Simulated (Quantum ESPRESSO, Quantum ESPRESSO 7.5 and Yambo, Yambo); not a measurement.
# A GW chain in Yambo: CaS (Oldhamite)

How does a plane-wave GW calculation on CaS (Oldhamite) run from the first input to the gap?

Calculated with Quantum ESPRESSO 7.5 and Yambo 5.3.0; PBE and many-body steps on it, plane waves.

The database entry behind the starting cell differs from later determinations by our own check (0.1 to 0.3 % short, probably kX units), so it need not match the best structure at ambient conditions.

**1. The starting structure**

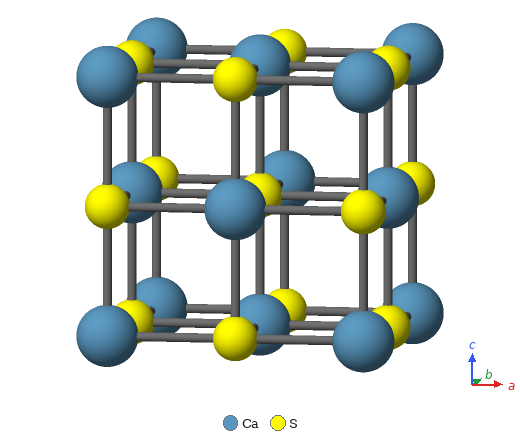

Start, viewed slightly off an axis; calcium blue, sulfur yellow. This picture shows the conventional cell, with its axes. Some periodic images of atoms are drawn too.

The cell and positions come from the Crystallography Open Database and are kept as given unless a step says otherwise.

**2. Ground state**

This step: Quantum ESPRESSO 7.5; DFT, PBE, plane waves, norm-conserving pseudopotentials.

The ground-state density comes first.

Input file pw.in:

```
&control
  calculation = 'scf'
  prefix = 'x'
  outdir = 'o'
  pseudo_dir = 'pseudo'
/
&system
  ibrav = 0
  nat = 2
  ntyp = 2
  ecutwfc = 56.0
  nbnd = 13
  force_symmorphic = .true.
/
&electrons
  conv_thr = 1e-10
  electron_maxstep = 80
  mixing_beta = 0.5
/
ATOMIC_SPECIES
  Ca 40.078 Ca.upf
  S 32.06 S.upf
CELL_PARAMETERS angstrom
  -0.0000000000 2.8430000000 2.8430000000
  2.8430000000 0.0000000000 2.8430000000
  2.8430000000 2.8430000000 0.0000000000
ATOMIC_POSITIONS crystal
  Ca 0.0000000000 0.0000000000 0.0000000000
  S 0.5000000000 0.5000000000 0.5000000000
K_POINTS automatic
  6 6 6 0 0 0
```

Run with:

```
OMP_NUM_THREADS=1 mpirun -n 4 pw.x -nk 4 -in pw.in > pw.out
```

Log:

```text
Program PWSCF v.7.5 starts

     This program is part of the open-source Quantum ESPRESSO suite
     for quantum simulation of materials; please cite
         "P. Giannozzi et al., J. Phys.:Condens. Matter 21 395502 (2009);
         "P. Giannozzi et al., J. Phys.:Condens. Matter 29 465901 (2017);
         "P. Giannozzi et al., J. Chem. Phys. 152 154105 (2020);
     in publications or presentations arising from this work. More details at
     Message from routine setup:
     using ibrav=0 with symmetry is DISCOURAGED, use correct ibrav instead

     G-vector sticks info

     bravais-lattice index     =            0
     lattice parameter (alat)  =       7.5979  a.u.
     unit-cell volume          =     310.1396 (a.u.)^3
     number of atoms/cell      =            2
     number of atomic types    =            2
     number of electrons       =        16.00
     number of Kohn-Sham states=           13
     kinetic-energy cutoff     =      56.0000  Ry
     charge density cutoff     =     224.0000  Ry
     scf convergence threshold =      1.0E-10
     mixing beta               =       0.5000
     number of iterations used =            8  plain     mixing
     Exchange-correlation= PBE
                           (   1   4   3   4   0   0   0)

     celldm(1)=   7.597850  celldm(2)=   0.000000  celldm(3)=   0.000000
     celldm(4)=   0.000000  celldm(5)=   0.000000  celldm(6)=   0.000000

     crystal axes: (cart. coord. in units of alat)
               a(1) = (  -0.000000   0.707107   0.707107 )
               a(2) = (   0.707107   0.000000   0.707107 )
               a(3) = (   0.707107   0.707107   0.000000 )

     reciprocal axes: (cart. coord. in units 2 pi/alat)
               b(1) = ( -0.707107  0.707107  0.707107 )
               b(2) = (  0.707107 -0.707107  0.707107 )
               b(3) = (  0.707107  0.707107 -0.707107 )
     Pseudo is Norm-conserving + core correction, Zval = 10.0
     Generated using ONCVPSP code by D. R. Hamann
     Using radial grid of 1766 points,  6 beta functions with:
     Pseudo is Norm-conserving + core correction, Zval =  6.0
     Generated using ONCVPSP code by D. R. Hamann
     Using radial grid of 1146 points,  6 beta functions with:
     Ca               10.00    40.07800     Ca( 1.00)
     S                 6.00    32.06000     S ( 1.00)

     48 Sym. Ops., with inversion, found

   Cartesian axes

     site n.     atom                  positions (alat units)
         1        Ca     tau(   1) = (   0.0000000   0.0000000   0.0000000  )
         2        S      tau(   2) = (   0.7071068   0.7071068   0.7071068  )

     number of k points=    16
                       cart. coord. in units 2pi/alat
        k(    1) = (   0.0000000   0.0000000   0.0000000), wk =   0.0092593
        k(    2) = (   0.1178511   0.1178511  -0.1178511), wk =   0.0740741
        k(    3) = (   0.2357023   0.2357023  -0.2357023), wk =   0.0740741
        k(    4) = (  -0.3535534  -0.3535534   0.3535534), wk =   0.0370370
        k(    5) = (   0.2357023   0.0000000  -0.0000000), wk =   0.0555556
        k(    6) = (   0.3535534   0.1178511  -0.1178511), wk =   0.2222222
        k(    7) = (  -0.2357023  -0.4714045   0.4714045), wk =   0.2222222
        k(    8) = (  -0.1178511  -0.3535534   0.3535534), wk =   0.2222222
        k(    9) = (   0.0000000  -0.2357023   0.2357023), wk =   0.1111111
        k(   10) = (   0.4714045   0.0000000  -0.0000000), wk =   0.0555556
     [... 4 further rows ...]
        k(   15) = (  -0.1178511  -0.3535534   0.5892557), wk =   0.2222222
        k(   16) = (  -0.7071068   0.2357023   0.0000000), wk =   0.1111111

     Dense  grid:    17477 G-vectors     FFT dimensions: (  40,  40,  40)

     Initial potential from superposition of free atoms

     starting charge      15.9950, renormalised to      16.0000
     Starting wfcs are    9 randomized atomic wfcs +    4 random wfcs

     per-process dynamical memory:    19.1 Mb

     Self-consistent Calculation

     iteration #  1     ecut=    56.00 Ry     beta= 0.50

     Threshold (ethr) on eigenvalues was too large:
     Diagonalizing with lowered threshold

     total energy              =     -99.79978932 Ry
     estimated scf accuracy    <       0.07258616 Ry

     iteration #  2     ecut=    56.00 Ry     beta= 0.50

     total energy              =     -99.81481625 Ry
     estimated scf accuracy    <       0.00497535 Ry

     iteration #  3     ecut=    56.00 Ry     beta= 0.50

     total energy              =     -99.81598945 Ry
     estimated scf accuracy    <       0.00104418 Ry

     iteration #  4     ecut=    56.00 Ry     beta= 0.50

     total energy              =     -99.81605681 Ry
     estimated scf accuracy    <       0.00005535 Ry

     iteration #  5     ecut=    56.00 Ry     beta= 0.50

     total energy              =     -99.81607126 Ry
     estimated scf accuracy    <       0.00000612 Ry

     iteration #  6     ecut=    56.00 Ry     beta= 0.50

     total energy              =     -99.81607102 Ry
     estimated scf accuracy    <       0.00001055 Ry

     iteration #  7     ecut=    56.00 Ry     beta= 0.50

     total energy              =     -99.81607414 Ry
     estimated scf accuracy    <       0.00000083 Ry

     iteration #  8     ecut=    56.00 Ry     beta= 0.50

     total energy              =     -99.81607424 Ry
     estimated scf accuracy    <       0.00000005 Ry

     iteration #  9     ecut=    56.00 Ry     beta= 0.50

     total energy              =     -99.81607425 Ry
     estimated scf accuracy    <          1.2E-09 Ry

     iteration # 10     ecut=    56.00 Ry     beta= 0.50

     total energy              =     -99.81607425 Ry
     estimated scf accuracy    <          4.7E-10 Ry

     iteration # 11     ecut=    56.00 Ry     beta= 0.50

     End of self-consistent calculation

          k = 0.0000 0.0000 0.0000 (  2133 PWs)   bands (ev):

   -33.1249 -14.0988 -14.0988 -14.0988  -5.2458   6.0893   6.0893   6.0893
    10.2521  10.2521  10.2521  10.2720  10.8440

          k = 0.1179 0.1179-0.1179 (  2181 PWs)   bands (ev):

   -33.1226 -14.1423 -14.1022 -14.1022  -5.0593   5.0445   5.7210   5.7210
    10.2673  10.6413  10.6413  11.4965  11.5458

          k = 0.2357 0.2357-0.2357 (  2181 PWs)   bands (ev):

   -33.1168 -14.2267 -14.1088 -14.1088  -4.6546   3.5943   5.1591   5.1591
    10.6312  11.5725  11.5725  12.7799  13.0616

          k =-0.3536-0.3536 0.3536 (  2186 PWs)   bands (ev):

     [... further k-points ...]

     highest occupied, lowest unoccupied level (ev):     6.0893    8.4427

!    total energy              =     -99.81607425 Ry
     estimated scf accuracy    <          7.9E-11 Ry

     The total energy is the sum of the following terms:
     one-electron contribution =     -27.27861282 Ry
     hartree contribution      =      18.83742880 Ry
     xc contribution           =     -21.17382928 Ry
     ewald contribution        =     -70.20106095 Ry

     convergence has been achieved in  11 iterations

     XML data file, charge density, pseudopotentials, collected wavefunctions

=------------------------------------------------------------------------------=
   JOB DONE.
=------------------------------------------------------------------------------=
```

Wall time 3.5 s (4 MPI ranks of AMD EPYC 7R43, shared host); peak memory 0.24 GiB; 13 s of CPU time.

Numbers from this step:

- total energy: -1358.0669 eV
- gap: 2.353 eV
- k of the valence top: 0, 0, 0
- k of the conduction bottom: 0, -0.5, -0.5
- least direct gap: 3.162 eV

The gap is indirect, with the least direct gap 0.81 eV higher.

**3. Bands along the symmetry lines**

Levels along a band path, at the cheap level, show where the edges lie and whether the meshes to come will hold them.

Input file pw.in:

```
&control
  calculation = 'bands'
  prefix = 'x'
  outdir = 'o'
  pseudo_dir = 'pseudo'
/
&system
  ibrav = 0
  nat = 2
  ntyp = 2
  ecutwfc = 56.0
  nbnd = 14
  force_symmorphic = .true.
/
&electrons
  conv_thr = 1e-9
  electron_maxstep = 80
  diago_full_acc = .true.
  diago_thr_init = 5e-6
/
ATOMIC_SPECIES
  Ca 40.078 Ca.upf
  S 32.06 S.upf
CELL_PARAMETERS angstrom
  -0.0000000000 2.8430000000 2.8430000000
  2.8430000000 0.0000000000 2.8430000000
  2.8430000000 2.8430000000 0.0000000000
ATOMIC_POSITIONS crystal
  Ca 0.0000000000 0.0000000000 0.0000000000
  S 0.5000000000 0.5000000000 0.5000000000
K_POINTS crystal
  50
  0.00000000 0.00000000 0.00000000 1
  0.06250000 0.00000000 0.06250000 1
  0.12500000 0.00000000 0.12500000 1
  0.18750000 0.00000000 0.18750000 1
  0.25000000 0.00000000 0.25000000 1
  0.31250000 0.00000000 0.31250000 1
  0.37500000 0.00000000 0.37500000 1
  0.43750000 0.00000000 0.43750000 1
  0.50000000 0.00000000 0.50000000 1
  0.51562500 0.03125000 0.51562500 1
  0.53125000 0.06250000 0.53125000 1
  0.54687500 0.09375000 0.54687500 1
  0.56250000 0.12500000 0.56250000 1
  0.57812500 0.15625000 0.57812500 1
  0.59375000 0.18750000 0.59375000 1
  0.60937500 0.21875000 0.60937500 1
  0.62500000 0.25000000 0.62500000 1
  0.37500000 0.37500000 0.75000000 1
  0.32812500 0.32812500 0.65625000 1
  0.28125000 0.28125000 0.56250000 1
  0.23437500 0.23437500 0.46875000 1
  0.18750000 0.18750000 0.37500000 1
  0.14062500 0.14062500 0.28125000 1
  0.09375000 0.09375000 0.18750000 1
  0.04687500 0.04687500 0.09375000 1
  0.00000000 0.00000000 0.00000000 1
  0.06250000 0.06250000 0.06250000 1
  0.12500000 0.12500000 0.12500000 1
  0.18750000 0.18750000 0.18750000 1
  0.25000000 0.25000000 0.25000000 1
  0.31250000 0.31250000 0.31250000 1
  0.37500000 0.37500000 0.37500000 1
  0.43750000 0.43750000 0.43750000 1
  0.50000000 0.50000000 0.50000000 1
  0.50000000 0.46875000 0.53125000 1
  0.50000000 0.43750000 0.56250000 1
  0.50000000 0.40625000 0.59375000 1
  0.50000000 0.37500000 0.62500000 1
  0.50000000 0.34375000 0.65625000 1
  0.50000000 0.31250000 0.68750000 1
  0.50000000 0.28125000 0.71875000 1
  0.50000000 0.25000000 0.75000000 1
  0.50000000 0.21875000 0.71875000 1
  0.50000000 0.18750000 0.68750000 1
  0.50000000 0.15625000 0.65625000 1
  0.50000000 0.12500000 0.62500000 1
  0.50000000 0.09375000 0.59375000 1
  0.50000000 0.06250000 0.56250000 1
  0.50000000 0.03125000 0.53125000 1
  0.50000000 0.00000000 0.50000000 1
```

Log:

```text
[banner, memory and clock lines left out]
Program PWSCF v.7.5 starts

     Atomic positions and unit cell read from directory:
     o/x.save/

     Message from routine setup:
     using ibrav=0 with symmetry is DISCOURAGED, use correct ibrav instead

     G-vector sticks info

     bravais-lattice index     =            0
     lattice parameter (alat)  =       7.5979  a.u.
     unit-cell volume          =     310.1396 (a.u.)^3
     number of atoms/cell      =            2
     number of atomic types    =            2
     number of electrons       =        16.00
     number of Kohn-Sham states=           14
     kinetic-energy cutoff     =      56.0000  Ry
     charge density cutoff     =     224.0000  Ry
     Exchange-correlation= PBE
                           (   1   4   3   4   0   0   0)

     celldm(1)=   7.597850  celldm(2)=   0.000000  celldm(3)=   0.000000
     celldm(4)=   0.000000  celldm(5)=   0.000000  celldm(6)=   0.000000

     crystal axes: (cart. coord. in units of alat)
               a(1) = (  -0.000000   0.707107   0.707107 )
               a(2) = (   0.707107   0.000000   0.707107 )
               a(3) = (   0.707107   0.707107   0.000000 )

     reciprocal axes: (cart. coord. in units 2 pi/alat)
               b(1) = ( -0.707107  0.707107  0.707107 )
               b(2) = (  0.707107 -0.707107  0.707107 )
               b(3) = (  0.707107  0.707107 -0.707107 )
     Pseudo is Norm-conserving + core correction, Zval = 10.0
     Generated using ONCVPSP code by D. R. Hamann
     Using radial grid of 1766 points,  6 beta functions with:
     Pseudo is Norm-conserving + core correction, Zval =  6.0
     Generated using ONCVPSP code by D. R. Hamann
     Using radial grid of 1146 points,  6 beta functions with:
     Ca               10.00    40.07800     Ca( 1.00)
     S                 6.00    32.06000     S ( 1.00)

     48 Sym. Ops., with inversion, found

   Cartesian axes

     site n.     atom                  positions (alat units)
         1        Ca     tau(   1) = (   0.0000000   0.0000000   0.0000000  )
         2        S      tau(   2) = (   0.7071068   0.7071068   0.7071068  )

     number of k points=    50
                       cart. coord. in units 2pi/alat
        k(    1) = (   0.0000000   0.0000000   0.0000000), wk =   0.0400000
        k(    2) = (   0.0000000   0.0883883   0.0000000), wk =   0.0400000
        k(    3) = (   0.0000000   0.1767767   0.0000000), wk =   0.0400000
[...]
[... 38 further rows ...]
        k(   49) = (   0.0441942   0.7071068   0.0000000), wk =   0.0400000
        k(   50) = (   0.0000000   0.7071068   0.0000000), wk =   0.0400000

     Dense  grid:    17477 G-vectors     FFT dimensions: (  40,  40,  40)

     The potential is recalculated from file :
     o/x.save/charge-density

     Starting wfcs are    9 randomized atomic wfcs +    5 random wfcs

     Band Structure Calculation

     End of band structure calculation

          k = 0.0000 0.0000 0.0000 (  2133 PWs)   bands (ev):

   -33.1249 -14.0989 -14.0989 -14.0989  -5.2457   6.0894   6.0894   6.0894
    10.2521  10.2521  10.2521  10.2720  10.8440  10.8440

          k = 0.0000 0.0884 0.0000 (  2169 PWs)   bands (ev):

   -33.1249 -14.1054 -14.1008 -14.1008  -5.2091   5.8026   6.0320   6.0320
    10.1525  10.4031  10.4031  10.4581  10.8723  11.1384

          k = 0.0000 0.1768 0.0000 (  2173 PWs)   bands (ev):

   -33.1233 -14.1229 -14.1061 -14.1061  -5.1090   5.1927   5.8886   5.8886
     9.8912  10.7025  10.8148  10.8148  10.9549  12.0719

          k =-0.0000 0.2652 0.0000 (  2193 PWs)   bands (ev):

[...]
k = 0.0000 0.4419-0.0000 (  2185 PWs)   bands (ev):

[...]
k =-0.0000 0.5303 0.0000 (  2193 PWs)   bands (ev):

[...]
k = 0.0000 0.6187-0.0000 (  2200 PWs)   bands (ev):

[...]
k = 0.4640 0.4640-0.0000 (  2193 PWs)   bands (ev):

[...]
k = 0.3315 0.3315-0.0000 (  2197 PWs)   bands (ev):

[...]
k = 0.3094 0.7071-0.0000 (  2200 PWs)   bands (ev):

[...]
k = 0.2210 0.7071-0.0000 (  2196 PWs)   bands (ev):

[...]
k = 0.1768 0.7071-0.0000 (  2206 PWs)   bands (ev):

[...]
k = 0.0442 0.7071 0.0000 (  2208 PWs)   bands (ev):

   -33.1107 -14.2222 -14.1489 -14.1486  -4.6140   3.8124   5.2477   5.2490
     8.5005  11.7209  12.1888  12.8564  12.8687  12.8830

          k = 0.0000 0.7071 0.0000 (  2200 PWs)   bands (ev):

   -33.1107 -14.2229 -14.1482 -14.1482  -4.6184   3.8048   5.2803   5.2803
     8.4427  11.6895  12.1351  12.8757  12.8827  12.8827

     XML data file, pseudopotentials, collected wavefunctions
```

The job ended after 3.5 s (4 MPI ranks; peak memory 0.23 GiB; 13 s of CPU time).

This step gave:

```yaml
gap: 2.353 eV
k_of_the_valence_top: 0, 0, 0
k_of_the_conduction_bottom: 0.5, 0, 0.5
least_direct_gap: 3.162 eV
```

The gap is 2.353 eV, as in the run before at this level.

Electronic bands along the path, in eV, zero at the top of the highest filled band; v1 is the highest filled band, c1 the lowest empty one:

| point | v4 | v3 | v2 | v1 | c1 | c2 | c3 | c4 |
| --- | --- | --- | --- | --- | --- | --- | --- | --- |
| Γ | -11.34 | 0.00 | 0.00 | 0.00 | 4.16 | 4.16 | 4.16 | 4.18 |
| X | -10.71 | -2.28 | -0.81 | -0.81 | 2.35 | 5.60 | 6.05 | 6.79 |
| U | -10.61 | -2.04 | -1.87 | -1.02 | 3.68 | 6.31 | 6.43 | 6.44 |
| jump to K | -10.61 | -2.04 | -1.87 | -1.02 | 3.68 | 6.31 | 6.43 | 6.44 |
| Γ | -11.34 | 0.00 | 0.00 | 0.00 | 4.16 | 4.16 | 4.16 | 4.18 |
| L | -10.52 | -3.10 | -1.16 | -1.16 | 5.23 | 6.07 | 6.20 | 6.20 |
| W | -10.59 | -1.79 | -1.79 | -1.55 | 4.83 | 4.83 | 6.01 | 6.43 |
| X | -10.71 | -2.28 | -0.81 | -0.81 | 2.35 | 5.60 | 6.05 | 6.79 |

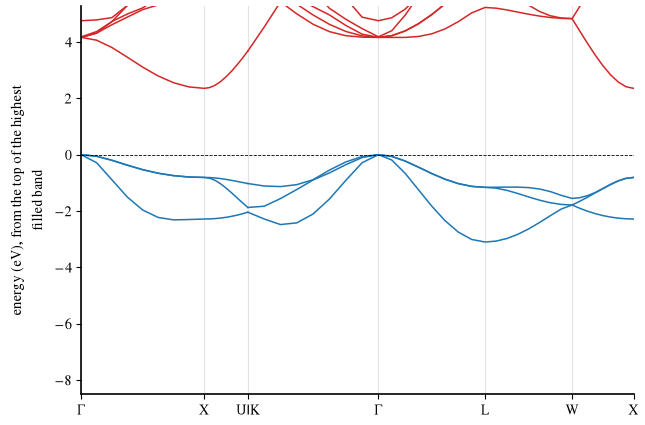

Electronic bands along the path; lines of filled and empty bands in two colours.

[end of part 1 of 3]

[Paths, hosts, dates, memory and timing lines, banners, echoed tables and standing remarks are left out of the program output.]

[Logs are printed without paths, hosts, clocks, repeated set-up lines and the standing remarks that a program may print on its own settings, such as how far it seeks lower states.]

[Runs of the session that timed out or met a known fault of the program may be left out.]

[Hosts, paths, dates, database ids (printed as entryN), source tags and the programs' standing remarks are cut or masked in the printed files.]
